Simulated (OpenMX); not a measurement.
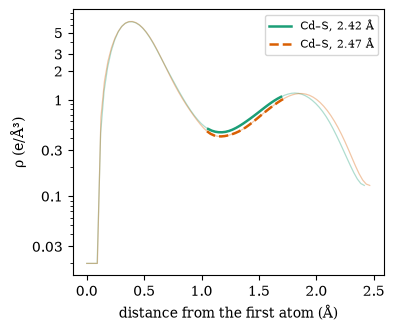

Figure 1: CdS. Valence pseudo-density along straight lines between neighbouring atoms. Thin, pale parts lie inside the atomic spheres.

Space group P1; a structure from a database of computed crystals, not necessarily the ambient phase; changed on purpose from its base cell (atoms moved at random by about 0.05 A); not relaxed (largest force 0.4 eV/Å).

These are results of Kohn-Sham DFT of a periodic cell, PBE, OpenMX 2013 PBE set in OpenMX, not measurements.

In a pseudopotential calculation such maps are meaningful between the atoms, not at the nuclei.

Compare the contacts.

Answer. Cd–S (2.42 Å): ρ at the midpoint is about 0.47 e/Å³.
Cd–S (2.47 Å): the density is about 0.43 e/Å³ at the midpoint.

Run time: the PBE single point behind this (2 atoms in its input) took 34 s of wall time on one thread of Arm Neoverse V2. Command: `openmx CdS.dat -nt 1 > CdS.std`. The host was shared, so the time is rough.
